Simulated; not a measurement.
The calculation's input:

```
crystal:
  lattice:
    - [3.0750439507, 0.0, 0.0]
    - [-1.5375219754, 2.663066179, 0.0]
    - [0.0, 0.0, 10.1587151954]
  atoms:
    - { symbol: Sn, position: [0.0, 0.0, 0.5] }
    - { symbol: Sn, position: [0.0, 0.0, 0.0] }
    - { symbol: O, position: [0.6666666667, 0.3333333333, 0.3970883154] }
    - { symbol: O, position: [0.6666666667, 0.3333333333, 0.1029116846] }
    - { symbol: O, position: [0.3333333333, 0.6666666667, 0.6029116846] }
    - { symbol: O, position: [0.3333333333, 0.6666666667, 0.8970883154] }
basis:
  ecutwfc: 520.0
kpoints:
  mp_grid: { grid: [12, 12, 4] }
hamiltonian:
  xc: lda
  pseudopotentials: { kind: paw }
  dispersion: d3bj
scf:
  occupations: { method: gaussian, width: 0.05 }
output:
  forces: true
  stress: true
  eigenvalues: true
  write_density: true
  write_potential: true
  elf: true
  volumetric_format: npy
```

Command:

```sh
dft run input.yaml --threads 1 --pin off --max-ram 2048MiB --backend cpu --events-out ev --progress --plain --runs-dir out
```

Below, planes, directions and counts refer to the conventional cell (a = 3.08 Å, b = 3.08 Å, c = 10.16 Å, α = 90.00°, β = 90.00°, γ = 120.00°).

Space group P6₃/mmc; a structure from a database of computed crystals, not necessarily the ambient phase; changed on purpose from its base cell (shift of O3 along [0 0 1], its symmetry partners moved alike: +0.000 A in the relaxed cell; c/a of the conventional cell at fixed volume 3.3036); computed pressure about 5 GPa in this cell.

These are results of an electronic-structure code, DFT LDA+D3(BJ), scalar-relativistic, plane waves, PAW, not measurements.

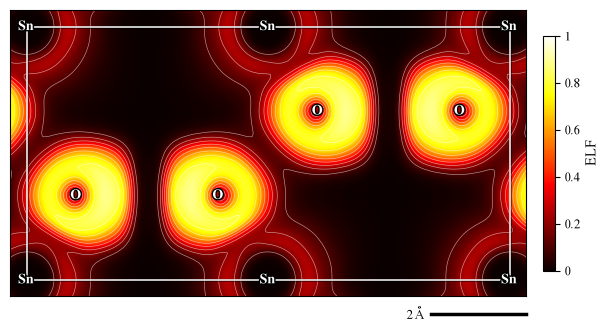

SnO2. Electron localisation function on the (110) plane of the conventional cell.

Core electrons are frozen (PAW), and the valence fields are smoothed inside the atomic spheres.

What do the fields say about this system?

Atoms in the plane: Sn and O. Sn–O (2.06 Å): the ELF peaks at about 0.80 in the valence shell of O, 0.6 Å from its nucleus, and is about 0.25 at the midpoint; no shared electron pair shows on this line. The ELF also peaks beside O, away from the bonds: lone-pair regions.

Run time: the LDA+D3(BJ) single point behind this (6 atoms in its input) took 27 s on one thread of Arm Neoverse N1, with a peak memory of 0.41 GiB. The host was shared, and the program was a development build.
